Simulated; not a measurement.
# Single-point calculation of SrGaSiH

System: SrGaSiH (P3m1, 4 atoms in the cell).
Method: DFT, PBEsol, all-electron LAPW, scalar-relativistic; levels at fixed fractional wave vectors of a strained or displaced cell, no spin polarisation.

The structure derives from an entry of the Crystallography Open Database. It belongs to a series of runs on one base structure; here: film at in-plane strain -0.005. Figures and captions count atoms from 1; the log counts them from 0 in places.

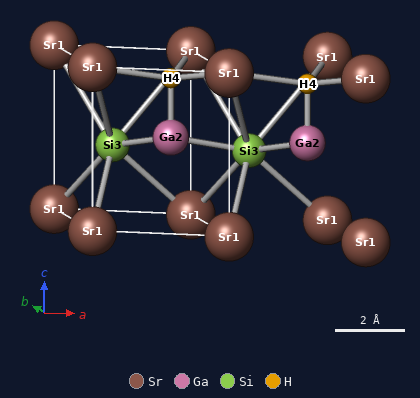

The structure (ball-and-stick view of the cell of the calculation, repeated 2 × 1 × 1, seen slightly off an axis; atoms are numbered from 1 in the order of the input).

## Input
```yaml
crystal:
  lattice:
    - [4.12798147705, 0.0, 0.0]
    - [-2.06399073852, 3.57493682548, 0.0]
    - [0.0, 0.0, 4.86200432372]
  atoms:
    - { symbol: Sr, position: [0.0, 0.0, -0.003388617775] }
    - { symbol: Ga, position: [0.666666666667, 0.333333333333, 0.547097040481] }
    - { symbol: Si, position: [0.333333333333, 0.666666666667, 0.444539314598] }
    - { symbol: H, position: [0.666666666667, 0.333333333333, 0.908652262698] }
kpoints:
  mp_grid: { grid: [10, 10, 8] }
scf:
  occupations: { method: fixed }
  convergence: { dr2_threshold: 1.0e-10 }
hamiltonian:
  xc: pbesol
  pseudopotentials: { kind: all_electron, lapw: { basis_error: 0.0005 } }
output:
  forces: true
  stress: true
  eigenstates:
    kpoints:
      - [0.0, 0.0, 0.0]
      - [0.5, -0.5, 0.0]
      - [0.0, 0.5, 0.0]
      - [0.5, 0.0, 0.0]
      - [-0.666666667, 0.333333333, 0.0]
      - [0.0, 0.0, 0.5]
      - [-0.5, 0.0, -0.5]
      - [-0.5, 0.5, 0.5]
      - [0.0, -0.5, 0.5]
  eigenvalues: true
```

Hardware: 1 thread of Intel Xeon (Granite Rapids), 64 GiB of memory available, shared host.

Run as:
```bash
dft run input.yaml --threads 1 --pin off --max-ram 3072MiB --backend cpu --events-out ev --progress --plain --runs-dir out
```

## Output
```
LAPW: plane waves up to 10.092 Å⁻¹, error target 5.0e-4 eV per atom; small_component_spin mean_spin; H in spheres of 0.589 Å, 1 of its electrons in bands, Dirac shells []; Si in spheres of 1.169 Å, 12 of its electrons in bands, Dirac shells []; Ga in spheres of 1.169 Å, 21 of its electrons in bands, Dirac shells []; Sr in spheres of 1.169 Å, 28 of its electrons in bands, Dirac shells [] (how accurate: hamiltonian.pseudopotentials.lapw.basis_error, Limitations)
Engine: dft, x86_64-unknown-linux-gnu
Pseudopotentials: kind: all_electron
Pseudopotential: Sr, LAPW, valence charge 28, lapw/all_electron/scalar/gaussian/Sr, Koelling and Harmon's equation, gaussian nucleus
Pseudopotential: Ga, LAPW, valence charge 21, lapw/all_electron/scalar/gaussian/Ga, Koelling and Harmon's equation, gaussian nucleus
Pseudopotential: Si, LAPW, valence charge 12, lapw/all_electron/scalar/gaussian/Si, Koelling and Harmon's equation, gaussian nucleus
Pseudopotential: H, LAPW, valence charge 1, lapw/all_electron/scalar/gaussian/H, Koelling and Harmon's equation, gaussian nucleus
Functional definition: PBEsol
  exchange = pbesol_x
  correlation = pbesol_c
davidson cushion auto → on  (no smearing: the cushion is to keep the highest requested band from converging to the state above it; pin scf.eigensolver.cushion to override)
Crystal: 4 atoms, lattice volume = 71.750 Å³
Basis set: ecut = 388.05202265979756 eV, 1263 PW (Γ), exchange–correlation at level 2
Bands: 38, of which v1, the nominal top of the filled ones, is band 31 counted from 1 (30 counted from 0)
Symmetry: 6 space group operations
Space group: P3m1 (ITA 156), of the structure as read, at distance tolerance 4.2e-5 Å
k-points: 94 of 800 (time reversal used)
Non-local potential: Sr, projectors of the file, none
Non-local potential: Ga, projectors of the file, none
Non-local potential: Si, projectors of the file, none
Non-local potential: H, projectors of the file, none
Initial density: superposition of atomic densities (chi_scale 0.1, normalization cell, long waves kept (reshape's long-wave potential 0.00 eV rms))
Initial wavefunctions: plane waves of lowest kinetic energy (no species holds an atomic orbital)
Functional: x = pbesol(κ = 0.804, μ = 0.12345679012345678), c = pbesol(β = 0.046)
iter 1 solved again at ethr=1.86e-3 eV; its pass at ethr=1.00e-1 eV (dr2=1.15e0 eV) is discarded
SCF iter   1: F=—  HF=-147223.118803 eV  |F-HF|=—  |Δ(HF+E_count)|=         —  Δρ=3.70e-2  dr2=1.15e0  ethr=1.86e-3  ⟨swp⟩=2.0  Hψ=23249  notcnv=0
preconditioner: auto → Resta (q_TF=auto, 2.663 Å⁻¹)  ε∞=3.2  [insulator: Δε(μ)=0.840 eV  Ē_g=15.011 eV  n_scr=22 (ndim 8)  ℏωp=22.4 eV  f_vac=0.000  ε∞_Penn≈3.2]
SCF iter   2: F=—  HF=-147222.730868 eV  |F-HF|=—  |Δ(HF+E_count)|=   3.88e-1  Δρ=1.84e-2  dr2=3.11e-1  ethr=1.86e-3  ⟨swp⟩=3.0  Hψ=10514  notcnv=0
SCF iter   3: F=—  HF=-147222.658924 eV  |F-HF|=—  |Δ(HF+E_count)|=   7.19e-2  Δρ=6.77e-3  dr2=4.31e-2  ethr=5.01e-4  ⟨swp⟩=3.0  Hψ=10814  notcnv=0
SCF iter   4: F=—  HF=-147222.618540 eV  |F-HF|=—  |Δ(HF+E_count)|=   4.04e-2  Δρ=2.55e-3  dr2=5.95e-3  ethr=6.95e-5  ⟨swp⟩=3.0  Hψ=10731  notcnv=0
iter 5 solved again at ethr=2.90e-7 eV; its pass at ethr=9.60e-6 eV (dr2=1.80e-4 eV) is discarded
SCF iter   5: F=—  HF=-147222.618910 eV  |F-HF|=—  |Δ(HF+E_count)|=         —  Δρ=4.55e-4  dr2=1.80e-4  ethr=2.90e-7  ⟨swp⟩=2.0  Hψ=19042  notcnv=0
the basis was enlarged: its passes take 249.2 KiB over the memory plan, 1 of 1 planned eigensolver slots
SCF iter   6: F=—  HF=-147222.618893 eV  |F-HF|=—  |Δ(HF+E_count)|=   1.78e-5  Δρ=1.84e-4  dr2=2.67e-5  ethr=2.90e-7  ⟨swp⟩=3.0  Hψ=11045  notcnv=0
SCF iter   7: F=—  HF=-147222.618902 eV  |F-HF|=—  |Δ(HF+E_count)|=   9.13e-6  Δρ=5.04e-5  dr2=1.74e-6  ethr=4.31e-8  ⟨swp⟩=3.0  Hψ=11460  notcnv=0
SCF iter   8: F=—  HF=-147222.618902 eV  |F-HF|=—  |Δ(HF+E_count)|=   1.99e-7  Δρ=1.18e-5  dr2=1.35e-7  ethr=2.81e-9  ⟨swp⟩=3.0  Hψ=11272  notcnv=0
SCF iter   9: F=—  HF=-147222.618902 eV  |F-HF|=—  |Δ(HF+E_count)|=   9.84e-9  Δρ=3.61e-6  dr2=1.20e-8  ethr=2.18e-10  ⟨swp⟩=3.0  Hψ=11223  notcnv=0
SCF iter  10: F=—  HF=-147222.618902 eV  |F-HF|=—  |Δ(HF+E_count)|=   2.76e-9  Δρ=8.02e-7  dr2=6.13e-10  ethr=1.93e-11  ⟨swp⟩=3.0  Hψ=11457  notcnv=0
SCF iter  11: F=—  HF=-147222.618902 eV  |F-HF|=—  |Δ(HF+E_count)|=  5.53e-10  Δρ=2.09e-7  dr2=3.88e-11  ethr=7.82e-12 (applied; sched 1.00e-12)  ⟨swp⟩=2.0  Hψ=10368  notcnv=0
SCF iter  12: F=—  HF=-147222.618902 eV  |F-HF|=—  |Δ(HF+E_count)|=  2.91e-10  Δρ=7.56e-8  dr2=6.58e-12  ethr=7.82e-12 (applied; sched 1.00e-12)  ⟨swp⟩=2.0  Hψ=10368  notcnv=0
SCF iter  13: F=-147222.618902 eV  HF=-147222.618902 eV  |F-HF|=1.46e-10  |Δ(HF+E_count)|=  1.16e-10  Δρ=3.07e-8  dr2=9.89e-13  ethr=7.82e-12 (applied; sched 1.00e-12)  ⟨swp⟩=2.0  Hψ=10368  notcnv=0
SCF 1 converged in 13 iterations: F = -147222.618902 eV  dr2 = 9.89e-13
```

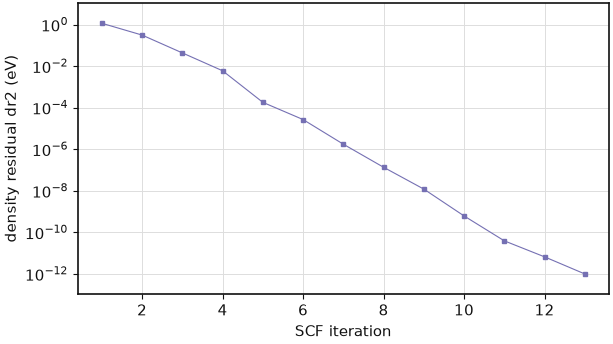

Convergence of the self-consistent field: density residual dr2 against the SCF iteration. The residual falls at every step.

```
NSCF: frozen V_eff on 9 k-points
SCF converged after 13 iterations
Free energy (F): -147222.618902 eV
Harris-Foulkes:  -147222.618902 eV  (|F-HF|=1.46e-10)
Internal energy: -147222.618902 eV  (E = F + TS)
E sigma→0 (E₀):  -147222.618902 eV
Fermi energy:    10.028854 eV
--- Per-component energies (eV) ---
  E_band       = -4773.538116
  E_kinetic    = 150834.346975
  E_xc         = -5394.006097
  E_electrostatic = -292662.959780  (all electrons and nuclei)
  E_smearing   = -0.000000  (= −TS)
  E_closure    = 0.000000  (closes the sum)
  E_atoms      = -147206.460104  (free atoms, spherical and without spin; not in F)
  Σ components = -147222.618902   (vs F -147222.618902, Δ=0.00e0)
  Basis errors (estimates in eV, not in F): energy 1.7e-4 per atom: plane waves 1.5e-4 (9.1e-5 summed), levels above the bands 0.0e0, relativity 4.4e-8, radial functions 2.0e-5, core shells 9.3e-11; eigenvalues (radial functions only) 3.1e-6; not estimated: angular momenta, meshes, grids; target (lapw.basis_error) 5.0e-4; muffin-tin radii H 0.589 Å, Si 1.169 Å, Ga 1.169 Å, Sr 1.169 Å
--- Forces (eV/Å), atoms counted from 1 ---
  atom   1  Sr     0.00000000    -0.00000000     0.00113929
  atom   2  Ga     0.00000000    -0.00000000     0.00174253
  atom   3  Si    -0.00000000     0.00000000    -0.00091298
  atom   4  H      0.00000000     0.00000000    -0.00196897
  max |Σ_I F_I| component: 1.26e-7 eV/Å
--- Stress (GPa, compression-positive) ---
        0.868137      -0.000000      -0.000000
       -0.000000       0.868137       0.000000
       -0.000000       0.000000      -0.022260
  P = ⅓ Tr σ = 0.5713 GPa (5.713 kbar)
--- Band table (eV; the first three rows and the last of 94) ---
  k-point 0: bands = ["-317.1683", "-239.7760", "-239.7655", "-239.7655", "-133.3875", "-123.2358", "-111.9723", "-111.9690", "-111.9690", "-111.9613", "-111.9613", "-84.3048", "-84.2775", "-84.2775", "-79.5215", "-79.5215", "-79.4818", "-24.9993", "-7.1848", "-6.9663", "-6.9663", "-4.9528", "-4.8908", "-4.8908", "-4.8442", "-4.8442", "-0.4014", "5.4938", "8.2037", "9.2097", "9.2097", "10.9199", "13.1340", "13.1340", "14.3971", "14.3971", "14.4621", "14.5792"]
  k-point 1: bands = ["-317.1683", "-239.7760", "-239.7655", "-239.7655", "-133.3875", "-123.2358", "-111.9723", "-111.9690", "-111.9690", "-111.9613", "-111.9613", "-84.3048", "-84.2775", "-84.2775", "-79.5215", "-79.5215", "-79.4818", "-24.9991", "-7.1989", "-6.9658", "-6.9658", "-4.9515", "-4.8912", "-4.8912", "-4.8438", "-4.8438", "-0.3144", "5.1563", "8.5194", "9.2676", "9.2676", "11.0152", "12.7405", "12.7405", "14.1163", "14.1163", "14.3709", "15.1325"]
  k-point 2: bands = ["-317.1683", "-239.7760", "-239.7655", "-239.7655", "-133.3875", "-123.2358", "-111.9723", "-111.9690", "-111.9690", "-111.9613", "-111.9613", "-84.3048", "-84.2775", "-84.2775", "-79.5215", "-79.5215", "-79.4818", "-24.9987", "-7.2325", "-6.9645", "-6.9645", "-4.9485", "-4.8923", "-4.8923", "-4.8430", "-4.8430", "-0.0849", "4.4860", "9.1446", "9.4242", "9.4242", "11.2414", "12.1889", "12.1889", "13.4948", "13.4948", "13.7495", "15.9177"]
  k-point 93: bands = ["-317.1683", "-239.7760", "-239.7655", "-239.7655", "-133.3875", "-123.2358", "-111.9723", "-111.9690", "-111.9690", "-111.9613", "-111.9613", "-84.3048", "-84.2775", "-84.2775", "-79.5215", "-79.5215", "-79.4818", "-24.9771", "-7.2154", "-7.1754", "-7.1365", "-4.9147", "-4.9023", "-4.8747", "-4.8436", "-4.8369", "2.3008", "3.0506", "5.7688", "6.6926", "8.5840", "12.4349", "14.0262", "14.5382", "14.8966", "15.3983", "15.5296", "15.9477"]
```

## Summary

| quantity | value |
| --- | --- |
| outcome | converged |
| space group (tolerance 0.01 Å) | P3m1 (156) |
| electrons in bands (core shells apart) | 62 |
| free energy | −147222.6189 eV |
| Fermi energy | 10.029 eV |
| gap on the k-point mesh | 0.31 eV |
| pressure | 0.57 GPa |
| largest force (length of the vector) | 0.002 eV/Å |
| wall time | 1.7 min |
| peak memory | 0.89 GiB |
